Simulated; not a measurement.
## C$_{28}$H$_{12}$CoN$_{4}$ (charge +1): single-point calculation

C$_{28}$H$_{12}$CoN$_{4}$ (Co tetraethynylporphyrin), charge +1, computed with RKS r2SCAN50-d3bj/cc-pVDZ.

Some settings of this run were made unusual or wrong on purpose. The geometry comes from this level: PBE-D4/def2-SVP. Figures and captions count atoms from 1; the log counts them from 0 in places.

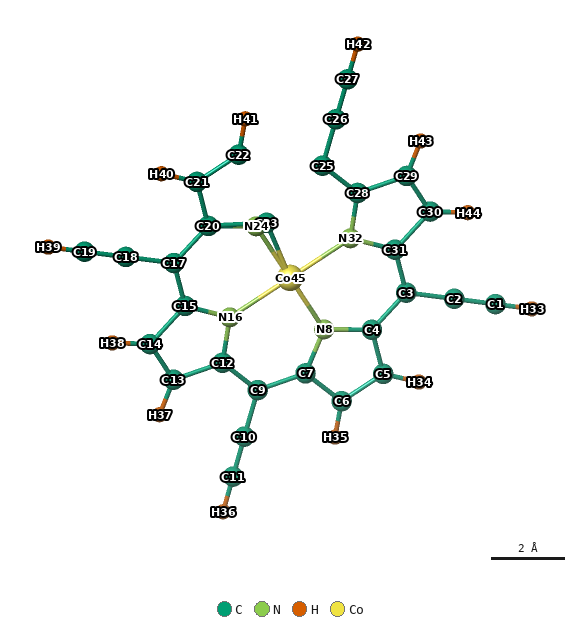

**Figure 1.** The structure (ball-and-stick view, seen at a tilt; atoms are numbered from 1 in the order of the input). Sticks mark near contacts. Bond lengths as drawn: Co–N 1.98 Å, C–C 1.23 to 1.66 Å, C–Co 1.94 Å, C–H 1.08 to 1.09 Å and C–N 0.30 to 1.38 Å.

**Input**
```yaml
crystal:
  periodic: [false, false, false]
  atoms:
    - {symbol: C, position_ang: [3.375415, 5.086243, -0.006666]}
    - {symbol: C, position_ang: [2.694308, 4.066390, -0.004455]}
    - {symbol: C, position_ang: [1.904492, 2.877435, -0.001934]}
    - {symbol: C, position_ang: [2.557623, 1.633106, -0.000706]}
    - {symbol: C, position_ang: [3.993001, 1.508916, -0.000312]}
    - {symbol: C, position_ang: [4.265070, 0.168661, 0.002371]}
    - {symbol: C, position_ang: [2.991726, -0.505420, 0.002526]}
    - {symbol: N, position_ang: [1.939023, 0.394247, 0.000740]}
    - {symbol: C, position_ang: [2.875331, -1.905943, 0.003778]}
    - {symbol: C, position_ang: [4.065949, -2.693179, 0.009147]}
    - {symbol: C, position_ang: [5.090676, -3.366901, 0.014735]}
    - {symbol: C, position_ang: [1.631246, -2.559465, 0.000640]}
    - {symbol: C, position_ang: [1.506887, -3.994776, -0.001285]}
    - {symbol: C, position_ang: [0.166461, -4.266744, -0.004159]}
    - {symbol: C, position_ang: [-0.507565, -2.993412, -0.002547]}
    - {symbol: N, position_ang: [0.392238, -1.940827, -0.000323]}
    - {symbol: C, position_ang: [-1.908150, -2.876877, -0.001087]}
    - {symbol: C, position_ang: [-2.696290, -4.066960, -0.001261]}
    - {symbol: C, position_ang: [-3.373180, -5.089641, -0.000508]}
    - {symbol: C, position_ang: [-2.561766, -1.632749, 0.002285]}
    - {symbol: C, position_ang: [-3.997132, -1.508504, 0.005641]}
    - {symbol: C, position_ang: [-4.269172, -0.168098, 0.007607]}
    - {symbol: C, position_ang: [-1.943208, -0.093778, 0.052137]}
    - {symbol: N, position_ang: [-1.943208, -0.393778, 0.002137]}
    - {symbol: C, position_ang: [-2.879095, 1.906524, 0.002966]}
    - {symbol: C, position_ang: [-4.068670, 2.695426, 0.000798]}
    - {symbol: C, position_ang: [-5.089798, 3.374639, -0.002881]}
    - {symbol: C, position_ang: [-1.634738, 2.559796, 0.001496]}
    - {symbol: C, position_ang: [-1.510481, 3.995156, 0.000871]}
    - {symbol: C, position_ang: [-0.170135, 4.267359, -0.000500]}
    - {symbol: C, position_ang: [0.504025, 2.994132, -0.000619]}
    - {symbol: N, position_ang: [-0.395772, 1.941352, 0.000583]}
    - {symbol: H, position_ang: [3.975959, 5.984841, -0.007922]}
    - {symbol: H, position_ang: [4.684698, 2.357373, -0.001529]}
    - {symbol: H, position_ang: [5.232880, -0.342811, 0.004352]}
    - {symbol: H, position_ang: [5.994200, -3.960019, 0.018417]}
    - {symbol: H, position_ang: [2.355000, -4.686905, -0.000350]}
    - {symbol: H, position_ang: [-0.345284, -5.234455, -0.006916]}
    - {symbol: H, position_ang: [-3.969902, -5.990819, 0.000048]}
    - {symbol: H, position_ang: [-4.688899, -2.356915, 0.005947]}
    - {symbol: H, position_ang: [-5.237131, 0.343194, 0.010684]}
    - {symbol: H, position_ang: [-5.989617, 3.973358, -0.006251]}
    - {symbol: H, position_ang: [-2.359032, 4.686755, 0.001284]}
    - {symbol: H, position_ang: [0.340765, 5.235530, -0.001199]}
    - {symbol: Co, position_ang: [-0.001979, 0.000238, 0.000723]}
basis:
  gaussian: {orbitals: cc-pVDZ, fitting: {mean_field: def2-universal-jkfit}, final_grid: {core_spheres: 20, valence_spheres: 16, degree: 47}}
total_charge: 1
hamiltonian: {xc: {name: r2SCAN50}, dispersion: d3bj, pseudopotentials: {relativity: none}}
scf: {lower_state_search: off}
output: {forces: true}
```

Machine: 2 CPU threads, shared host.

Launched with:
```bash
dft run in.yaml --threads 2 --pin off --events-out ev --progress --plain --max-ram 32768MiB --backend cuda --devices 0, --max-vram 18GiB
```

**The program's output**
```
Warning: the engine holds no damping parameters fitted to this dispersion correction and functional, so the run takes those fitted to r2scan50 beside the three-body term, which d3bj leaves out (hamiltonian.dispersion, under Limitations)
Functional definition: r2SCAN50
  name "r2SCAN50"
  cite "Bursch, Neugebauer, Ehlert & Grimme, J. Chem. Phys. 156, 134105 (2022) doi:10.1063/5.0086040"
  cite "Furness, Kaplan, Ning, Perdew & Sun, J. Phys. Chem. Lett. 11, 8208 (2020) doi:10.1021/acs.jpclett.0c02405"
  cite "Furness, Kaplan, Ning, Perdew & Sun, J. Phys. Chem. Lett. 11, 9248 (2020) doi:10.1021/acs.jpclett.0c03077"
  parent r2scan
  parameter a = 0.5
  parameter k0 = 0.174
  parameter k1 = 0.065
  parameter a1 = 4.9479
  exchange = (1 - a)*r2scan_x(k0 = k0, k1 = k1, a1 = a1) + a*exact_x
  correlation = r2scan_c
these checks for a lower state are left out or cut short: stability, starts, cluster_reference, orbital_swaps, neighbouring_geometries, increment
2888 factors; integrals over basis functions are off by at most 1.9e-1 eV
mean field evaluation 1: about -72194.2413 eV, gradient 2.1e2 eV
mean field evaluation 2: about -70985.7134 eV, gradient 6.4e2 eV
mean field evaluation 4: about -72165.4123 eV, gradient 1.8e2 eV
mean field evaluation 8: about -72273.4018 eV, gradient 7.1e0 eV
mean field evaluation 16: about -72273.6075 eV, gradient 4.1e-1 eV
mean field evaluation 32: about -72273.6183 eV, gradient 2.1e-3 eV
mean field -72273.61833261 eV, -2656.0064849055 hartree, gradient 1.8e-6 eV, S^2 0.000000; 0 other end points of the search recorded, 0 dependent functions left out
the calculation of the forces begins
reference -72273.61834712 eV, -2656.0064854387 hartree; 117, 117 occupied and 434, 434 virtual orbitals, 2888 factors
Total energy: -72274.52214185 eV, -2656.0396992823 hartree
Atom 0 at     3.375415     5.086243    -0.006666 Å, force    -1.153113    -1.708147     0.006559 eV/Å
Atom 1 at     2.694308     4.066390    -0.004455 Å, force     1.232475     1.913229    -0.006084 eV/Å
Atom 2 at     1.904492     2.877435    -0.001934 Å, force    -0.752207    -0.139570    -0.002325 eV/Å
Atom 3 at     2.557623     1.633106    -0.000706 Å, force    -0.705217    -1.230750     0.019991 eV/Å
Atom 4 at     3.993001     1.508916    -0.000312 Å, force     0.451109    -0.935831     0.001774 eV/Å
Atom 5 at     4.265070     0.168661     0.002371 Å, force     0.026281     1.068585     0.002990 eV/Å
Atom 6 at     2.991726    -0.505420     0.002526 Å, force    -0.581636    -0.772008    -0.011015 eV/Å
Atom 7 at     1.939023     0.394247     0.000740 Å, force     1.415539     0.788883     0.042760 eV/Å
Atom 8 at     2.875331    -1.905943     0.003778 Å, force     0.392827     1.662960     0.022567 eV/Å
Atom 9 at     4.065949    -2.693179     0.009147 Å, force     1.820762    -1.213635     0.004327 eV/Å
Atom 10 at     5.090676    -3.366901     0.014735 Å, force    -1.740133     1.117246    -0.012575 eV/Å
Atom 11 at     1.631246    -2.559465     0.000640 Å, force    -1.630100    -0.178500    -0.016961 eV/Å
Atom 12 at     1.506887    -3.994776    -0.001285 Å, force    -0.526159     0.317132     0.006579 eV/Å
Atom 13 at     0.166461    -4.266744    -0.004159 Å, force     0.181779     0.401352    -0.027902 eV/Å
Atom 14 at    -0.507565    -2.993412    -0.002547 Å, force    -0.214507    -0.904798     0.051745 eV/Å
Atom 15 at     0.392238    -1.940827    -0.000323 Å, force     0.283147    -1.059000     0.039341 eV/Å
Atom 16 at    -1.908150    -2.876877    -0.001087 Å, force     2.110268     0.766877     0.014962 eV/Å
Atom 17 at    -2.696290    -4.066960    -0.001261 Å, force    -1.238009    -1.311363     0.034054 eV/Å
Atom 18 at    -3.373180    -5.089641    -0.000508 Å, force     1.084694     1.874676    -0.010316 eV/Å
Atom 19 at    -2.561766    -1.632749     0.002285 Å, force    -3.324583   -11.427946    -0.650143 eV/Å
Atom 20 at    -3.997132    -1.508504     0.005641 Å, force     2.041504     5.008819     0.005901 eV/Å
Atom 21 at    -4.269172    -0.168098     0.007607 Å, force    -1.082328    -0.536841    -0.131259 eV/Å
Atom 22 at    -1.943208    -0.093778     0.052137 Å, force     6.968594  3436.677150   574.317393 eV/Å
Atom 23 at    -1.943208    -0.393778     0.002137 Å, force    -5.541493 -3429.900825  -572.911987 eV/Å
Atom 24 at    -2.879095     1.906524     0.002966 Å, force    -2.925031     1.920275    -0.733465 eV/Å
Atom 25 at    -4.068670     2.695426     0.000798 Å, force    -0.035966    -0.153306     0.325218 eV/Å
Atom 26 at    -5.089798     3.374639    -0.002881 Å, force     1.043898    -0.927074    -0.088070 eV/Å
Atom 27 at    -1.634738     2.559796     0.001496 Å, force    -0.792432    -2.838765     0.109679 eV/Å
Atom 28 at    -1.510481     3.995156     0.000871 Å, force     0.804592     1.171071    -0.006488 eV/Å
Atom 29 at    -0.170135     4.267359    -0.000500 Å, force    -1.523114    -0.250044     0.008750 eV/Å
Atom 30 at     0.504025     2.994132    -0.000619 Å, force     0.399422    -1.298666     0.005747 eV/Å
Atom 31 at    -0.395772     1.941352     0.000583 Å, force     0.301103     1.197287    -0.101969 eV/Å
Atom 32 at     3.975959     5.984841    -0.007922 Å, force    -0.304370    -0.462320    -0.000592 eV/Å
Atom 33 at     4.684698     2.357373    -0.001529 Å, force    -0.372916    -0.506842     0.001427 eV/Å
Atom 34 at     5.232880    -0.342811     0.004352 Å, force    -0.526796     0.325991    -0.002665 eV/Å
Atom 35 at     5.994200    -3.960019     0.018417 Å, force    -0.455298     0.299591    -0.000352 eV/Å
Atom 36 at     2.355000    -4.686905    -0.000350 Å, force    -0.506016     0.392300    -0.002497 eV/Å
Atom 37 at    -0.345284    -5.234455    -0.006916 Å, force     0.350378     0.516534     0.007009 eV/Å
Atom 38 at    -3.969902    -5.990819     0.000048 Å, force     0.302124     0.380779    -0.000557 eV/Å
Atom 39 at    -4.688899    -2.356915     0.005947 Å, force     0.314862     0.324452     0.032521 eV/Å
Atom 40 at    -5.237131     0.343194     0.010684 Å, force     0.684860     0.368464     0.004283 eV/Å
Atom 41 at    -5.989617     3.973358    -0.006251 Å, force     0.472523    -0.264258     0.013571 eV/Å
Atom 42 at    -2.359032     4.686755     0.001284 Å, force     0.510369    -0.401879    -0.000328 eV/Å
Atom 43 at     0.340765     5.235530    -0.001199 Å, force    -0.335267    -0.514986    -0.000801 eV/Å
Atom 44 at    -0.001979     0.000238     0.000723 Å, force     3.073579     0.443704    -0.360797 eV/Å
Dipole moment:    -1.330024    -0.416939     0.007143 e Å
Checks for a lower state left out: stability, starts, cluster_reference, orbital_swaps, neighbouring_geometries, increment
```

**What the run reported**

- outcome: converged
- total energy: −72274.5221 eV
- mean-field energy: −72273.6183 eV
- dispersion energy: −0.9038 eV
- largest force (length of the vector): 3484.342 eV/Å
- wall time: 21 s (CPU time 20 s)
- peak memory: 1.5 GiB

**Diagnosis**

This input holds a deliberate fault: two atoms are placed far too close. The program still converged, but the numbers can't be taken as results for the intended system. Warnings of the run: the dispersion correction has no parameters fitted for this combination and takes those fitted for R2SCAN50 with other terms.

Hardware used: one NVIDIA H100 GPU, with 2 threads of AMD EPYC 7R13. The machine and GPU were shared, and the program was a development build.
